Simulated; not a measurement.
# Pb: energies, forces and stress near the listed structure, part 2 of 2

Aim: see how energy, forces, stress and gap of Pb answer to moves of single atoms, further strains and shifts, swapped elements, distortions that keep the symmetry, other functionals. Nothing is relaxed unless a step says so.

DFT PBEsol, scalar-relativistic, plane waves, PAW. Earlier steps stand in the parts before.

## (6) A distortion of lower symmetry

Against the listed cell: strain xx, yy, zz, yz, xz, xy = +0.0, +0.0, -3.0, +0.0, +0.0, +0.0 %; atoms moved by 0.03 Å root mean square, at most 0.03 Å.

File input.yaml:

```yaml
crystal:
  lattice:
    - [3.4785738903, 0.0, 0.0]
    - [-1.7392869452, 3.0125333579, 0.0]
    - [0.0, 0.0, 5.4200081]
  atoms:
    - { symbol: Pb, position: [0.3333333333, 0.6666666667, 0.2553667263] }
    - { symbol: Pb, position: [0.6666666667, 0.3333333333, 0.7446332737] }
basis:
  ecutwfc: 420
kpoints:
  mp_grid: { grid: [12, 12, 8] }
hamiltonian:
  xc: pbesol
scf:
  occupations: { method: gaussian, width: 0.1 }
output:
  forces: true
  stress: true
  eigenvalues: true
  populations: true
```

Started as:

```bash
dft run input.yaml --threads 1 --pin off --max-ram 1331MiB --backend cpu --events-out ev --progress --plain --runs-dir out
```

Log (excerpt; [...] marks lines left out):

```text
Warning: RAYON_NUM_THREADS=1 ignored (pool sized by the plan → 1); use --threads N
[...]
Pseudopotentials: kind: paw
Pseudopotential: Pb, paw, valence charge 14, recommended cutoff 420 eV (normal), Pb.paw
Functional definition: PBEsol
[...]
Crystal: 2 atoms, lattice volume = 56.798 Å³
Basis set: ecut = 420 eV, 1105 PW (Γ), exchange–correlation on 48×48×80 points (8 copies of the dense FFT grid, shifted against one another)
Bands: 18, of which v1, the nominal top of the filled ones, is band 14 counted from 1 (13 counted from 0)
Symmetry: 12 space group operations
Space group: P-3m1 (ITA 164), of the structure as read, at distance tolerance 3.8e-5 Å
k-points: 131 of 1152
[...]
SCF iter   1: F=—  HF=-23509.811553 eV  |F-HF|=—  |Δ(HF+E_count)|=         —  Δρ=2.22e-3  dr2=2.50e-3  ethr=1.77e-3  ⟨swp⟩=6.0  Hψ=11429  notcnv=0
[...]
SCF iter   7: F=-23509.808510 eV  HF=-23509.808510 eV  |F-HF|=1.43e-8  |Δ(HF+E_count)|=   2.75e-8  Δρ=5.47e-6  dr2=1.63e-8  ethr=3.57e-10  ⟨swp⟩=6.3  Hψ=9302  notcnv=0
[...]
SCF converged after 7 iterations
Free energy (F): -23509.808510 eV
[...]
E sigma→0 (E₀):  -23509.804850 eV
Entropy (-TS):   -0.007321 eV (-3.661 meV/atom)
Fermi energy:    11.691506 eV
[...]
--- Forces (eV/Å), atoms counted from 1 ---
  atom   1  Pb    -0.00000000    -0.00000000    -0.20558890
  atom   2  Pb     0.00000000     0.00000000     0.20558890
[...]
--- Stress (GPa, compression-positive) ---
        1.978574      -0.000000       0.000000
       -0.000000       1.978574      -0.000000
        0.000000      -0.000000       5.068494
  P = ⅓ Tr σ = 3.0085 GPa (30.085 kbar)
--- Band table (eV; the first three rows and the last of 131) ---
  k-point 0: bands = ["-5.3298", "-5.2454", "-5.2454", "-5.2431", "-5.2259", "-5.2259", "-5.1906", "-5.1906", "-4.9533", "-4.9533", "-0.4549", "4.0439", "7.3669", "17.1523", "17.1523", "19.2386", "19.2386", "20.3240"]
[...]
--- Löwdin populations: 2 sites ---
  site symbol       q [e]
     0     Pb     13.9554
     1     Pb     13.9554
  spilling = 0.003186 (of n_electrons = 28.000000)
```

Run time: 17 s. Hardware: 1 thread of an x86-64 CPU, shared host; peak memory 0.4 GiB.

Site by site:

```
atom  Löwdin electrons
 Pb1             13.96
 Pb2             13.96
```

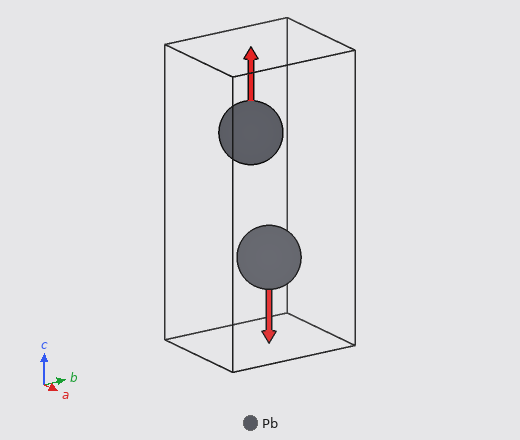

The distorted cell with the forces as red arrows; the longest stands for 0.21 eV/Å.

## (7) A distortion that keeps the symmetry

Against the listed cell: strain xx, yy, zz, yz, xz, xy = +1.5, +1.5, -7.5, +0.0, +0.0, +0.0 %.

File input.yaml:

```yaml
crystal:
  lattice:
    - [3.532618301, 0.0, 0.0]
    - [-1.7663091505, 3.0593371905, 0.0]
    - [0.0, 0.0, 5.1714208]
  atoms:
    - { symbol: Pb, position: [0.3333333333, 0.6666666667, 0.25] }
    - { symbol: Pb, position: [0.6666666667, 0.3333333333, 0.75] }
basis:
  ecutwfc: 420
kpoints:
  mp_grid: { grid: [15, 15, 8] }
hamiltonian:
  xc: pbesol
scf:
  occupations: { method: gaussian, width: 0.1 }
output:
  forces: true
  stress: true
  eigenvalues: true
  populations: true
```

Started as:

```bash
dft run input.yaml --threads 1 --pin off --max-ram 1331MiB --backend cpu --events-out ev --progress --plain --runs-dir out
```

Log (excerpt; [...] marks lines left out):

```text
Warning: RAYON_NUM_THREADS=1 ignored (pool sized by the plan → 1); use --threads N
[...]
Pseudopotentials: kind: paw
Pseudopotential: Pb, paw, valence charge 14, recommended cutoff 420 eV (normal), Pb.paw
Functional definition: PBEsol
[...]
Crystal: 2 atoms, lattice volume = 55.890 Å³
Basis set: ecut = 420 eV, 1079 PW (Γ), exchange–correlation on 48×48×72 points (8 copies of the dense FFT grid, shifted against one another)
Bands: 18, of which v1, the nominal top of the filled ones, is band 14 counted from 1 (13 counted from 0)
Symmetry: 24 space group operations
Space group: P63/mmc (ITA 194), of the structure as read, at distance tolerance 3.8e-5 Å
k-points: 135 of 1800
[...]
SCF iter   1: F=—  HF=-23509.737828 eV  |F-HF|=—  |Δ(HF+E_count)|=         —  Δρ=2.09e-3  dr2=2.29e-3  ethr=1.77e-3  ⟨swp⟩=6.0  Hψ=11905  notcnv=0
[...]
SCF iter   7: F=-23509.734633 eV  HF=-23509.734633 eV  |F-HF|=6.25e-9  |Δ(HF+E_count)|=   2.83e-7  Δρ=4.63e-6  dr2=7.61e-9  ethr=3.57e-10  ⟨swp⟩=5.0  Hψ=12552  notcnv=0
[...]
SCF converged after 7 iterations
Free energy (F): -23509.734633 eV
[...]
E sigma→0 (E₀):  -23509.731918 eV
Entropy (-TS):   -0.005431 eV (-2.715 meV/atom)
Fermi energy:    12.046083 eV
[...]
--- Forces (eV/Å), atoms counted from 1 ---
  atom   1  Pb     0.00000000     0.00000000     0.00000000
  atom   2  Pb    -0.00000000     0.00000000     0.00000000
[...]
--- Stress (GPa, compression-positive) ---
        2.495891       0.000000       0.000000
        0.000000       2.495891       0.000000
        0.000000       0.000000       7.390585
  P = ⅓ Tr σ = 4.1275 GPa (41.275 kbar)
--- Band table (eV; the first three rows and the last of 135) ---
  k-point 0: bands = ["-5.1189", "-5.0258", "-5.0258", "-5.0037", "-5.0037", "-4.9688", "-4.9647", "-4.9647", "-4.6999", "-4.6999", "-0.3364", "4.8968", "7.7448", "16.7645", "16.7645", "19.0918", "19.0918", "19.9796"]
[...]
--- Löwdin populations: 2 sites ---
  site symbol       q [e]
     0     Pb     13.9541
     1     Pb     13.9541
  spilling = 0.003282 (of n_electrons = 28.000000)
```

It took 18 s on 1 thread of an x86-64 CPU, shared host; peak memory 0.4 GiB.

Per atom:

```
atom  Löwdin electrons
 Pb1             13.95
 Pb2             13.95
```

## (8) Another functional, on a distorted cell: r2SCAN

What differs from the listed cell: strain xx, yy, zz, yz, xz, xy = -1.3, -1.3, -1.3, +0.0, +0.0, +0.0 %.

File input.yaml:

```yaml
crystal:
  lattice:
    - [3.4335078814, 0.0, 0.0]
    - [-1.7167539407, 2.9735050493, 0.0]
    - [0.0, 0.0, 5.5153176]
  atoms:
    - { symbol: Pb, position: [0.3333333333, 0.6666666667, 0.25] }
    - { symbol: Pb, position: [0.6666666667, 0.3333333333, 0.75] }
basis:
  ecutwfc: 500
kpoints:
  mp_grid: { grid: [15, 15, 8] }
hamiltonian:
  xc: r2scan
scf:
  occupations: { method: gaussian, width: 0.1 }
output:
  forces: true
  stress: true
  eigenvalues: true
```

Started as:

```bash
dft run input.yaml --threads 1 --pin off --max-ram 1331MiB --backend cpu --events-out ev --progress --plain --runs-dir out
```

Log (excerpt; [...] marks lines left out):

```text
Warning: RAYON_NUM_THREADS=1 ignored (pool sized by the plan → 1); use --threads N
[...]
Pseudopotentials: kind: paw
Pseudopotential: Pb, paw, valence charge 14, recommended cutoff 500 eV (meta_gga), Pb.paw
Functional definition: r2SCAN
[...]
Crystal: 2 atoms, lattice volume = 56.309 Å³
Basis set: ecut = 500 eV, 1413 PW (Γ), exchange–correlation on 108×108×180 points (64 copies of the dense FFT grid, shifted against one another)
Bands: 18, of which v1, the nominal top of the filled ones, is band 14 counted from 1 (13 counted from 0)
Symmetry: 24 space group operations
Space group: P63/mmc (ITA 194), of the structure as read, at distance tolerance 3.8e-5 Å
k-points: 135 of 1800
[...]
SCF iter   1: F=—  HF=-23841.589500 eV  |F-HF|=—  |Δ(HF+E_count)|=         —  Δρ=7.03e-3  dr2=1.92e-2  dr2_τ=2.20e-3  ethr=1.77e-3  ⟨swp⟩=5.9  Hψ=12271  notcnv=0
[...]
SCF iter   7: F=-23841.597630 eV  HF=-23841.597630 eV  |F-HF|=4.98e-8  |Δ(HF+E_count)|=   2.03e-7  Δρ=7.78e-6  dr2=3.45e-8  dr2_τ=4.14e-10  ethr=3.57e-10  ⟨swp⟩=7.9  Hψ=12006  notcnv=0
[...]
SCF converged after 7 iterations
Free energy (F): -23841.597630 eV
[...]
E sigma→0 (E₀):  -23841.595441 eV
Entropy (-TS):   -0.004377 eV (-2.188 meV/atom)
Fermi energy:    12.034833 eV
[...]
--- Forces (eV/Å), atoms counted from 1 ---
  atom   1  Pb     0.00000000     0.00000000     0.00000000
  atom   2  Pb     0.00000000    -0.00000000    -0.00000000
[...]
--- Stress (GPa, compression-positive) ---
        4.737557      -0.000000       0.000000
       -0.000000       4.737557      -0.000000
        0.000000      -0.000000       7.094158
  P = ⅓ Tr σ = 5.5231 GPa (55.231 kbar)
--- Band table (eV; the first three rows and the last of 135) ---
  k-point 0: bands = ["-5.8526", "-5.7849", "-5.7723", "-5.7723", "-5.7422", "-5.7422", "-5.6905", "-5.6905", "-5.4557", "-5.4557", "-0.7974", "3.6762", "7.3109", "18.0634", "18.0634", "20.1749", "20.1749", "20.9238"]
[...]
```

It took 34 s on 1 thread of an x86-64 CPU, shared host; peak memory 0.57 GiB.

## (9) One atom moved

Against the listed cell: atom 1 (Pb) moved by 0.23 Å.

File input.yaml:

```yaml
crystal:
  lattice:
    - [3.4800006906, 0.0, 0.0]
    - [-1.7400003453, 3.0137690032, 0.0]
    - [0.0, 0.0, 5.59]
  atoms:
    - { symbol: Pb, position: [0.3333333333, 0.6666666667, 0.2902504472] }
    - { symbol: Pb, position: [0.6666666667, 0.3333333333, 0.75] }
basis:
  ecutwfc: 420
kpoints:
  mp_grid: { grid: [12, 12, 8] }
hamiltonian:
  xc: pbesol
scf:
  occupations: { method: gaussian, width: 0.1 }
output:
  forces: true
  stress: true
  eigenvalues: true
```

Started as:

```bash
dft run input.yaml --threads 1 --pin off --max-ram 1331MiB --backend cpu --events-out ev --progress --plain --runs-dir out
```

Log (excerpt; [...] marks lines left out):

```text
Warning: RAYON_NUM_THREADS=1 ignored (pool sized by the plan → 1); use --threads N
[...]
Pseudopotentials: kind: paw
Pseudopotential: Pb, paw, valence charge 14, recommended cutoff 420 eV (normal), Pb.paw
Functional definition: PBEsol
[...]
Crystal: 2 atoms, lattice volume = 58.627 Å³
Basis set: ecut = 420 eV, 1117 PW (Γ), exchange–correlation on 48×48×80 points (8 copies of the dense FFT grid, shifted against one another)
Bands: 18, of which v1, the nominal top of the filled ones, is band 14 counted from 1 (13 counted from 0)
Symmetry: 12 space group operations
Space group: P-3m1 (ITA 164), of the structure as read, at distance tolerance 3.9e-5 Å
k-points: 131 of 1152
[...]
SCF iter   1: F=—  HF=-23509.791699 eV  |F-HF|=—  |Δ(HF+E_count)|=         —  Δρ=2.11e-3  dr2=3.06e-3  ethr=1.77e-3  ⟨swp⟩=6.1  Hψ=11489  notcnv=0
[...]
SCF iter   7: F=-23509.788523 eV  HF=-23509.788523 eV  |F-HF|=3.28e-8  |Δ(HF+E_count)|=   1.22e-7  Δρ=7.53e-6  dr2=4.07e-8  ethr=3.57e-10  ⟨swp⟩=7.3  Hψ=11052  notcnv=0
[...]
SCF converged after 7 iterations
Free energy (F): -23509.788523 eV
[...]
E sigma→0 (E₀):  -23509.784808 eV
Entropy (-TS):   -0.007429 eV (-3.715 meV/atom)
Fermi energy:    11.218588 eV
[...]
--- Forces (eV/Å), atoms counted from 1 ---
  atom   1  Pb     0.00000000    -0.00000000    -0.56222627
  atom   2  Pb     0.00000000     0.00000000     0.56222627
[...]
--- Stress (GPa, compression-positive) ---
        1.349348       0.000000      -0.000000
        0.000000       1.349348      -0.000000
        0.000000      -0.000000       3.299969
  P = ⅓ Tr σ = 1.9996 GPa (19.996 kbar)
--- Band table (eV; the first three rows and the last of 131) ---
  k-point 0: bands = ["-5.8099", "-5.7468", "-5.7468", "-5.7389", "-5.7389", "-5.7267", "-5.6354", "-5.6354", "-5.4416", "-5.4416", "-0.8163", "3.3340", "7.0166", "16.7751", "16.7751", "18.7317", "18.7317", "19.3415"]
[...]
```

Run time: 15 s. Hardware: 1 thread of an x86-64 CPU, shared host; peak memory 0.41 GiB.

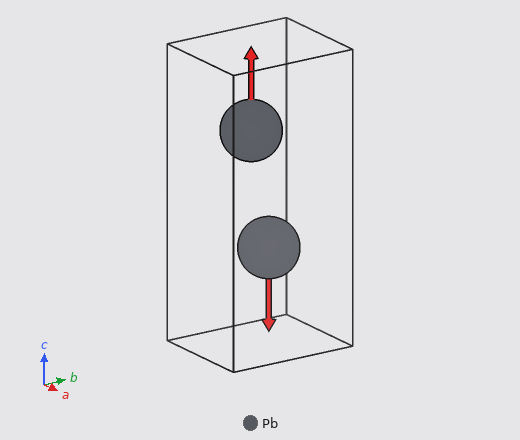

The distorted cell with the forces as red arrows; the longest stands for 0.56 eV/Å.

## (10) Summary of results

The summary covers parts 1 to 2.

| step | case | energy (meV/atom) | pressure (GPa) | largest force (eV/Å) | gap on the mesh (eV) |
| --- | --- | --- | --- | --- | --- |
| 3 | one element swapped, cell strained: Pb → Ge | n/a | -9.0 | 0.00 | 0.00 |
| 4 | a change within the space group | +0.0 | -4.2 | 0.00 | 0.00 |
| 5 | a distortion that keeps the symmetry | -4.2 | -2.0 | 0.00 | 0.00 |
| 6 | a distortion of lower symmetry | -23.9* | 3.0 | 0.21 | 0.00 |
| 7 | a distortion that keeps the symmetry | +12.6 | 4.1 | 0.00 | 0.00 |
| 8 | another functional, on a distorted cell: r2SCAN | n/a | 5.5 | 0.00 | 0.00 |
| 9 | one atom moved | -13.9* | 2.0 | 0.56 | 0.00 |

Energies are counted from step 4, with the smearing taken to zero; a star marks another k mesh, which can shift energies by itself, so starred rows don't rank against the others. Other atoms or functionals have another zero of energy (n/a). A gap of 0.00 means none on the mesh at this level.

What this shows: Among the distorted cells of the listed formula and level the largest force, 0.56 eV/Å, comes in step 9, shared by 2 atoms. The pressure is 4.1 GPa in the smallest cell and -4.2 GPa in the largest; between them shape and moved atoms count too. The distorted cells of the listed formula and level show no gap on the mesh. Spin-orbit coupling is left out for Pb.
